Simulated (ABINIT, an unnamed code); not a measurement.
# Quasiparticle gap of BP (P6_3mc) in ABINIT, part 2 of 3

Aim: the G0W0 gap of BP (P6_3mc) on LDA, step by step.

ABINIT 10.8.3.22 (patched build); LDA and many-body steps on it, plane waves. Known limits of the many-body steps: not at the basis limit; coarse k mesh.

So far. Step 2 (Ground state): The gap is indirect, with the least direct gap 1.80 eV higher.

### Step 3. Bands along the symmetry lines

Level of this step: DFT, LDA, plane waves, norm-conserving pseudopotentials (ABINIT).

The cheap functional maps the bands first; the places of the edges decide which points the dearer methods must see.

File run.abi:

```
acell 3*1.0 Angstrom
rprim 
  3.188315636131 0.000000000018 0.000000000000
  -1.594157818081 2.761162336164 0.000000000000
  0.000000000000 0.000000000000 5.290073530000
ntypat 2
znucl 5 15
natom 4
typat 1 1 2 2
xred 
  0.666666666667 0.333333333333 0.500407340000
  0.333333333333 0.666666666667 0.000407340000
  0.666666666667 0.333333333333 0.874592660000
  0.333333333333 0.666666666667 0.374592660000
pp_dirpath "pseudos"
pseudos "B.upf, P.upf"
ecut 34
iscf -2
irdden 1
kptopt 0
nkpt 75
kpt 
  0.00000000 0.00000000 0.00000000
  0.06250000 0.00000000 0.00000000
  0.12500000 0.00000000 0.00000000
  0.18750000 0.00000000 0.00000000
  0.25000000 0.00000000 0.00000000
  0.31250000 0.00000000 0.00000000
  0.37500000 0.00000000 0.00000000
  0.43750000 0.00000000 0.00000000
  0.50000000 0.00000000 0.00000000
  0.47916667 0.04166667 0.00000000
  0.45833333 0.08333333 0.00000000
  0.43750000 0.12500000 0.00000000
  0.41666666 0.16666666 0.00000000
  0.39583333 0.20833333 0.00000000
  0.37500000 0.25000000 0.00000000
  0.35416666 0.29166666 0.00000000
  0.33333333 0.33333333 0.00000000
  0.29166666 0.29166666 0.00000000
  0.25000000 0.25000000 0.00000000
  0.20833333 0.20833333 0.00000000
  0.16666666 0.16666666 0.00000000
  0.12500000 0.12500000 0.00000000
  0.08333333 0.08333333 0.00000000
  0.04166667 0.04166667 0.00000000
  0.00000000 0.00000000 0.00000000
  0.00000000 0.00000000 0.06250000
  0.00000000 0.00000000 0.12500000
  0.00000000 0.00000000 0.18750000
  0.00000000 0.00000000 0.25000000
  0.00000000 0.00000000 0.31250000
  0.00000000 0.00000000 0.37500000
  0.00000000 0.00000000 0.43750000
  0.00000000 0.00000000 0.50000000
  0.06250000 0.00000000 0.50000000
  0.12500000 0.00000000 0.50000000
  0.18750000 0.00000000 0.50000000
  0.25000000 0.00000000 0.50000000
  0.31250000 0.00000000 0.50000000
  0.37500000 0.00000000 0.50000000
  0.43750000 0.00000000 0.50000000
  0.50000000 0.00000000 0.50000000
  0.47916667 0.04166667 0.50000000
  0.45833333 0.08333333 0.50000000
  0.43750000 0.12500000 0.50000000
  0.41666666 0.16666666 0.50000000
  0.39583333 0.20833333 0.50000000
  0.37500000 0.25000000 0.50000000
  0.35416666 0.29166666 0.50000000
  0.33333333 0.33333333 0.50000000
  0.29166666 0.29166666 0.50000000
  0.25000000 0.25000000 0.50000000
  0.20833333 0.20833333 0.50000000
  0.16666666 0.16666666 0.50000000
  0.12500000 0.12500000 0.50000000
  0.08333333 0.08333333 0.50000000
  0.04166667 0.04166667 0.50000000
  0.00000000 0.00000000 0.50000000
  0.50000000 0.00000000 0.50000000
  0.50000000 0.00000000 0.43750000
  0.50000000 0.00000000 0.37500000
  0.50000000 0.00000000 0.31250000
  0.50000000 0.00000000 0.25000000
  0.50000000 0.00000000 0.18750000
  0.50000000 0.00000000 0.12500000
  0.50000000 0.00000000 0.06250000
  0.50000000 -0.00000000 0.00000000
  0.33333333 0.33333333 0.50000000
  0.33333333 0.33333333 0.43750000
  0.33333333 0.33333333 0.37500000
  0.33333333 0.33333333 0.31250000
  0.33333333 0.33333333 0.25000000
  0.33333333 0.33333333 0.18750000
  0.33333333 0.33333333 0.12500000
  0.33333333 0.33333333 0.06250000
  0.33333333 0.33333333 0.00000000
istwfk *1
nband 15
nbdbuf 2
tolwfr 1e-08
nstep 40
prtwf 0
prtvol 0
indata_prefix "in"
outdata_prefix "out"
tmpdata_prefix "tmp"
```

On the command line:

```sh
abinit run.abi > log
```

Numbers of over 12 decimals in the logs are rounded to 6 here.

Output:

```text
.Version 10.8.3.22 of ABINIT. v10.8.2 released Aug 2026.

 Symmetries : space group P6_3 m c (#186); Bravais hP (primitive hexag.)
[... echo of the input left out ...]
== DATASET  1 ==================================================================
-   mpi_nproc: 1, omp_nthreads: -1 (-1 if OMP is not activated)

--- !DatasetInfo
iteration_state: {dtset: 1, }
dimensions: {natom: 4, nkpt: 75, mband: 15, nsppol: 1, nspinor: 1, nspden: 1, mpw: 3006, }
cutoff_energies: {ecut:  34.0, pawecutdg:  -1.0, }
electrons: {nelect:   1.60000000E+01, charge:   0.00000000E+00, occopt:   1.00000000E+00, tsmear:   1.00000000E-02, }

 Real(R)+Recip(G) space primitive vectors, cartesian coordinates (Bohr,Bohr^-1):
 R(1)=  6.0250434  0.0000000  0.0000000  G(1)=  0.1659739  0.0958251  0.0000000
 R(2)= -3.0125217  5.2178406  0.0000000  G(2)=  0.0000000  0.1916502  0.0000000
 R(3)=  0.0000000  0.0000000  9.9967902  G(3)=  0.0000000  0.0000000  0.1000321
 Unit cell volume ucvol=  3.1427625E+02 bohr^3
 Angles (23,13,12)=  9.00000000E+01  9.00000000E+01  1.20000000E+02 degrees

 getcut: wavevector=  0.0000  0.0000  0.0000  ngfft=  32  32  54
         ecut(hartree)=     34.000   => boxcut(ratio)=   2.02342

--- Pseudopotential description ------------------------------------------------
- B Generated using ONCVPSP code by D. R. Hamann
-  5.00000   3.00000  180309                  znucl, zion, pspdat
12 -1012 1 -1 1498                            pspcod,pspxc,lmax,lloc,mmax
     nproj     2     2     0
  pspatm : epsatm=    3.19369156
         --- l  ekb(1:nproj) -->
             0    8.437831    1.245441
             1   -3.670611   -0.766497
 pspatm: atomic psp has been read  and splines computed

- P Generated using ONCVPSP code by D. R. Hamann
- 15.00000   5.00000  180309                  znucl, zion, pspdat
12 -1012 2 -1 1298                            pspcod,pspxc,lmax,lloc,mmax
     nproj     2     2     2
  pspatm : epsatm=    7.03163270
         --- l  ekb(1:nproj) -->
             0    6.795192    1.078292
[...]
pspatm: atomic psp has been read  and splines computed

--------------------------------------------------------------------------------

================================================================================
 prteigrs : about to open file out_EIG
 Non-SCF case, kpt    1 (  0.00000  0.00000  0.00000), residuals and eigenvalues=
  7.18E-09  2.76E-09  7.13E-09  4.10E-09  7.85E-09  7.82E-09  3.89E-09  7.78E-09
  2.27E-09  5.06E-09  4.40E-09  7.10E-09  4.84E-09  6.50E-09  4.33E-06
 -2.9922E-01 -1.8008E-01 -6.4217E-02  2.0195E-01  2.0195E-01  2.6336E-01
  2.7940E-01  2.7940E-01  3.7971E-01  3.7971E-01  3.9606E-01  3.9734E-01
[...]
Non-SCF case, kpt    2 (  0.06250  0.00000  0.00000), residuals and eigenvalues=
  9.06E-09  9.87E-09  6.24E-09  4.34E-09  7.29E-09  2.73E-09  7.30E-09  3.22E-09
[...]
Non-SCF case, kpt   74 (  0.33333  0.33333  0.06250), residuals and eigenvalues=
[...]
Non-SCF case, kpt   75 (  0.33333  0.33333  0.00000), residuals and eigenvalues=
[...]
-1.3951E-01 -1.3951E-01  2.7906E-03  1.1175E-02  1.1175E-02  9.4802E-02
  9.4802E-02  1.0251E-01  3.1339E-01  5.4665E-01  5.4665E-01  5.5833E-01
[...]
--- !ResultsGS
iteration_state: {dtset: 1, }
comment   : Summary of ground state results
lattice_vectors:
- [  6.0250434,   0.0000000,   0.0000000, ]
- [ -3.0125217,   5.2178406,   0.0000000, ]
- [  0.0000000,   0.0000000,   9.9967902, ]
lattice_lengths: [   6.02504,    6.02504,    9.99679, ]
lattice_angles: [ 90.000,  90.000, 120.000, ] # degrees, (23, 13, 12)
lattice_volume:   3.1427625E+02
convergence: {deltae:  0.000E+00, res2:  0.000E+00, residm:  9.999E-09, diffor:  0.000E+00, }
etotal    :  -1.98888109E+01
entropy   :   0.00000000E+00
fermie    :   2.79400463E-01
cartesian_stress_tensor: null
pressure_GPa: null
xred      :
- [  6.6667E-01,   3.3333E-01,   5.0041E-01,  B]
- [  3.3333E-01,   6.6667E-01,   4.0734E-04,  B]
- [  6.6667E-01,   3.3333E-01,   8.7459E-01,  P]
- [  3.3333E-01,   6.6667E-01,   3.7459E-01,  P]
cartesian_forces: null
force_length_stats: {min: null, max: null, mean: null, }

 Integrated electronic density in atomic spheres:
 ------------------------------------------------
 Atom  Sphere_radius  Integrated_density
[...]
================================================================================

 ----iterations are completed or convergence reached----

 Mean square residual over all n,k,spin=   51.331E-10; max=  99.995E-10
 reduced coordinates (array xred) for    4 atoms
[...]
0.666666666667      0.333333333333      0.874592660000
       0.333333333333      0.666666666667      0.374592660000

 cartesian coordinates (angstrom) at end:
    1      1.594158     0.920387     2.647192
    2     -1.033e-11     1.840775     0.00215486
    3      1.594158     0.920387     4.626659
    4     -1.033e-11     1.840775     1.981623
 length scales=  1.889726125908  1.889726125908  1.889726125908 bohr
              =  1.000000000000  1.000000000000  1.000000000000 angstroms
 prteigrs : about to open file out_EIG
 Eigenvalues (hartree) for nkpt=  75  k points:
 kpt#   1, nband= 15, wtk=  1.00000, kpt=  0.0000  0.0000  0.0000 (reduced coord)
[...]
kpt#   2, nband= 15, wtk=  1.00000, kpt=  0.0625  0.0000  0.0000 (reduced coord)
[...]
kpt#   3, nband= 15, wtk=  1.00000, kpt=  0.1250  0.0000  0.0000 (reduced coord)
[...]
kpt#  74, nband= 15, wtk=  1.00000, kpt=  0.3333  0.3333  0.0625 (reduced coord)
  -0.13917   -0.13917    0.00341    0.00833    0.00833    0.09852    0.09852    0.10073
   0.31648    0.53232    0.53232    0.55800    0.57102    0.57102    0.61615
 kpt#  75, nband= 15, wtk=  1.00000, kpt=  0.3333  0.3333  0.0000 (reduced coord)
  -0.13951   -0.13951    0.00279    0.01117    0.01117    0.09480    0.09480    0.10251
   0.31339    0.54665    0.54665    0.55833    0.57058    0.57058    0.60290

== END DATASET(S) ==============================================================
================================================================================

 -outvars: echo values of variables after computation  --------
            nband          15
             nkpt          75
          spgroup         186
 [... the other variables as echoed above ...]

 Calculation completed.
```

This step gave:

- gap: 0.9249 eV
- k of the valence top: 0, 0, 0
- k of the conduction bottom: 0.3333, 0.3333, 0
- least direct gap: 2.730 eV

The gap is 0.925 eV, as in the run before at this level.

Electronic bands along the path, in eV, zero at the top of the highest filled band; v1 is the highest filled band, c1 the lowest empty one:

| point | v4 | v3 | v2 | v1 | c1 | c2 | c3 | c4 |
| --- | --- | --- | --- | --- | --- | --- | --- | --- |
| Γ | -2.11 | -0.44 | 0.00 | 0.00 | 2.73 | 2.73 | 3.17 | 3.21 |
| M | -6.41 | -4.34 | -4.25 | -2.06 | 1.13 | 3.70 | 4.45 | 4.66 |
| K | -7.30 | -5.02 | -5.02 | -4.81 | 0.92 | 7.27 | 7.27 | 7.59 |
| Γ | -2.11 | -0.44 | 0.00 | 0.00 | 2.73 | 2.73 | 3.17 | 3.21 |
| A | -1.28 | -1.28 | -1.28 | -1.28 | 3.67 | 3.67 | 4.13 | 4.13 |
| L | -3.44 | -3.44 | -3.32 | -3.32 | 2.12 | 2.12 | 2.67 | 2.67 |
| H | -6.50 | -6.50 | -2.85 | -2.85 | 3.13 | 3.13 | 4.78 | 4.78 |
| A | -1.28 | -1.28 | -1.28 | -1.28 | 3.67 | 3.67 | 4.13 | 4.13 |
| jump to L | -3.44 | -3.44 | -3.32 | -3.32 | 2.12 | 2.12 | 2.67 | 2.67 |
| M | -6.41 | -4.34 | -4.25 | -2.06 | 1.13 | 3.70 | 4.45 | 4.66 |
| jump to H | -6.50 | -6.50 | -2.85 | -2.85 | 3.13 | 3.13 | 4.78 | 4.78 |
| K | -7.30 | -5.02 | -5.02 | -4.81 | 0.92 | 7.27 | 7.27 | 7.59 |

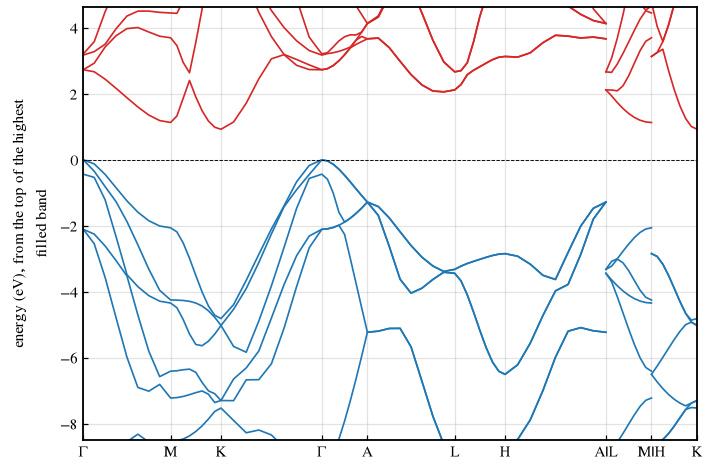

Electronic bands along the path; lines of filled and empty bands in two colours.

### Step 4. Empty states on the mesh, 3×3×2 mesh, 43 bands

The sums over transitions need many empty states on a uniform mesh; this step solves for them.

File run.abi:

```
acell 3*1.0 Angstrom
rprim 
  3.188315636131 0.000000000018 0.000000000000
  -1.594157818081 2.761162336164 0.000000000000
  0.000000000000 0.000000000000 5.290073530000
ntypat 2
znucl 5 15
natom 4
typat 1 1 2 2
xred 
  0.666666666667 0.333333333333 0.500407340000
  0.333333333333 0.666666666667 0.000407340000
  0.666666666667 0.333333333333 0.874592660000
  0.333333333333 0.666666666667 0.374592660000
pp_dirpath "pseudos"
pseudos "B.upf, P.upf"
ecut 34
ngkpt 3 3 2
nshiftk 1
shiftk 0 0 0
kptopt 1
chksymbreak 0
iscf -2
irdden 1
istwfk *1
nband 43
nbdbuf 4
tolwfr 1e-09
nstep 60
prtvol 0
indata_prefix "in"
outdata_prefix "out"
tmpdata_prefix "tmp"
```

On the command line:

```sh
abinit run.abi > log
```

Output:

```text
.Version 10.8.3.22 of ABINIT. v10.8.2 released Aug 2026.

 Symmetries : space group P6_3 m c (#186); Bravais hP (primitive hexag.)
[... echo of the input left out ...]
== DATASET  1 ==================================================================
-   mpi_nproc: 1, omp_nthreads: -1 (-1 if OMP is not activated)

--- !DatasetInfo
iteration_state: {dtset: 1, }
dimensions: {natom: 4, nkpt: 6, mband: 43, nsppol: 1, nspinor: 1, nspden: 1, mpw: 2994, }
cutoff_energies: {ecut:  34.0, pawecutdg:  -1.0, }
electrons: {nelect:   1.60000000E+01, charge:   0.00000000E+00, occopt:   1.00000000E+00, tsmear:   1.00000000E-02, }

 Real(R)+Recip(G) space primitive vectors, cartesian coordinates (Bohr,Bohr^-1):
 R(1)=  6.0250434  0.0000000  0.0000000  G(1)=  0.1659739  0.0958251  0.0000000
 R(2)= -3.0125217  5.2178406  0.0000000  G(2)=  0.0000000  0.1916502  0.0000000
 R(3)=  0.0000000  0.0000000  9.9967902  G(3)=  0.0000000  0.0000000  0.1000321
 Unit cell volume ucvol=  3.1427625E+02 bohr^3
 Angles (23,13,12)=  9.00000000E+01  9.00000000E+01  1.20000000E+02 degrees

 getcut: wavevector=  0.0000  0.0000  0.0000  ngfft=  32  32  54
         ecut(hartree)=     34.000   => boxcut(ratio)=   2.02342

--- Pseudopotential description ------------------------------------------------
- B Generated using ONCVPSP code by D. R. Hamann
-  5.00000   3.00000  180309                  znucl, zion, pspdat
12 -1012 1 -1 1498                            pspcod,pspxc,lmax,lloc,mmax
     nproj     2     2     0
  pspatm : epsatm=    3.19369156
         --- l  ekb(1:nproj) -->
             0    8.437831    1.245441
             1   -3.670611   -0.766497
 pspatm: atomic psp has been read  and splines computed

- P Generated using ONCVPSP code by D. R. Hamann
- 15.00000   5.00000  180309                  znucl, zion, pspdat
12 -1012 2 -1 1298                            pspcod,pspxc,lmax,lloc,mmax
     nproj     2     2     2
  pspatm : epsatm=    7.03163270
         --- l  ekb(1:nproj) -->
             0    6.795192    1.078292
[...]
pspatm: atomic psp has been read  and splines computed

--------------------------------------------------------------------------------

================================================================================
 prteigrs : about to open file out_EIG
 Non-SCF case, kpt    1 (  0.00000  0.00000  0.00000), residuals and eigenvalues=
  3.03E-10  3.52E-10  1.18E-10  2.09E-10  4.58E-10  2.43E-10  2.52E-10  9.15E-10
  4.44E-10  4.34E-10  4.76E-10  4.70E-10  4.74E-10  9.29E-10  2.89E-10  3.14E-10
  7.20E-10  2.43E-10  4.31E-10  6.00E-10  1.45E-10  6.56E-10  3.38E-10  4.33E-10
[...]
-2.9922E-01 -1.8008E-01 -6.4217E-02  2.0195E-01  2.0195E-01  2.6336E-01
  2.7940E-01  2.7940E-01  3.7971E-01  3.7971E-01  3.9606E-01  3.9734E-01
  4.9041E-01  4.9041E-01  5.6427E-01  6.2011E-01  6.2011E-01  6.5184E-01
  7.0983E-01  7.3562E-01  7.4804E-01  7.4804E-01  8.1317E-01  8.9310E-01
  9.2232E-01  9.2232E-01  1.1015E+00  1.1015E+00  1.1241E+00  1.1529E+00
  1.1529E+00  1.2710E+00  1.2710E+00  1.2885E+00  1.2998E+00  1.4375E+00
  1.4743E+00  1.4934E+00  1.4934E+00  1.5199E+00  1.5377E+00  1.5377E+00
  1.6591E+00
 prteigrs : prtvol=0 or 1, do not print more k-points.

--- !ResultsGS
iteration_state: {dtset: 1, }
comment   : Summary of ground state results
lattice_vectors:
- [  6.0250434,   0.0000000,   0.0000000, ]
- [ -3.0125217,   5.2178406,   0.0000000, ]
- [  0.0000000,   0.0000000,   9.9967902, ]
lattice_lengths: [   6.02504,    6.02504,    9.99679, ]
lattice_angles: [ 90.000,  90.000, 120.000, ] # degrees, (23, 13, 12)
lattice_volume:   3.1427625E+02
convergence: {deltae:  0.000E+00, res2:  0.000E+00, residm:  9.972E-10, diffor:  0.000E+00, }
etotal    :  -1.98888109E+01
entropy   :   0.00000000E+00
fermie    :   2.79400463E-01
cartesian_stress_tensor: null
pressure_GPa: null
xred      :
- [  6.6667E-01,   3.3333E-01,   5.0041E-01,  B]
- [  3.3333E-01,   6.6667E-01,   4.0734E-04,  B]
- [  6.6667E-01,   3.3333E-01,   8.7459E-01,  P]
- [  3.3333E-01,   6.6667E-01,   3.7459E-01,  P]
cartesian_forces: null
force_length_stats: {min: null, max: null, mean: null, }

 Integrated electronic density in atomic spheres:
 ------------------------------------------------
 Atom  Sphere_radius  Integrated_density
[...]
================================================================================

 ----iterations are completed or convergence reached----

 Mean square residual over all n,k,spin=   48.640E-11; max=  99.720E-11
 reduced coordinates (array xred) for    4 atoms
[...]
0.333333333333      0.666666666667      0.374592660000

 cartesian coordinates (angstrom) at end:
    1      1.594158     0.920387     2.647192
    2     -1.033e-11     1.840775     0.00215486
    3      1.594158     0.920387     4.626659
    4     -1.033e-11     1.840775     1.981623
 length scales=  1.889726125908  1.889726125908  1.889726125908 bohr
              =  1.000000000000  1.000000000000  1.000000000000 angstroms
 prteigrs : about to open file out_EIG
 Eigenvalues (hartree) for nkpt=   6  k points:
 kpt#   1, nband= 43, wtk=  0.05556, kpt=  0.0000  0.0000  0.0000 (reduced coord)
[...]
0.92232    0.92232    1.10149    1.10149    1.12412    1.15293    1.15293    1.27100
   1.27100    1.28849    1.29975    1.43748    1.47428    1.49343    1.49343    1.51991
   1.53774    1.53774    1.65911
 prteigrs : prtvol=0 or 1, do not print more k-points.

== END DATASET(S) ==============================================================
================================================================================

 -outvars: echo values of variables after computation  --------
            nband          43
             nkpt           6
          spgroup         186
 [... the other variables as echoed above ...]

 Calculation completed.
```

Numbers from this step:

| Property | Result |
| --- | --- |
| gap | 0.9249 eV |
| k of the valence top | 0, 0, 0 |
| k of the conduction bottom | 0.3333, 0.3333, 0 |
| least direct gap | 2.730 eV |
| k points computed | 6 |
| lowest point of the top converged band, above the valence top | 29.91 eV |

On this mesh the gap is 0.925 eV.

(Continued in part 3 of 3.)

[Paths, hosts, dates, memory and timing lines, banners, echoed tables and standing remarks are left out of the program output.]

[Logs are printed without paths, hosts, clocks, repeated set-up lines and the standing remarks that a program may print on its own settings, such as how far it seeks lower states.]

[Runs of the session that timed out or met a known fault of the program may be left out.]

[Hosts, paths, dates, database ids (printed as entryN), source tags and the programs' standing remarks are cut or masked in the printed files.]

[G0W0 gaps are taken among the corrected bands and points alone; a level outside them can change the order at an edge.]

[Where the unnamed code stands beside ABINIT at settings called matched, ABINIT's density can come from a denser mesh and the files from another edition; pairs whose starting gaps differed by over 0.03 eV were left out, so agreement reads better than it is.]
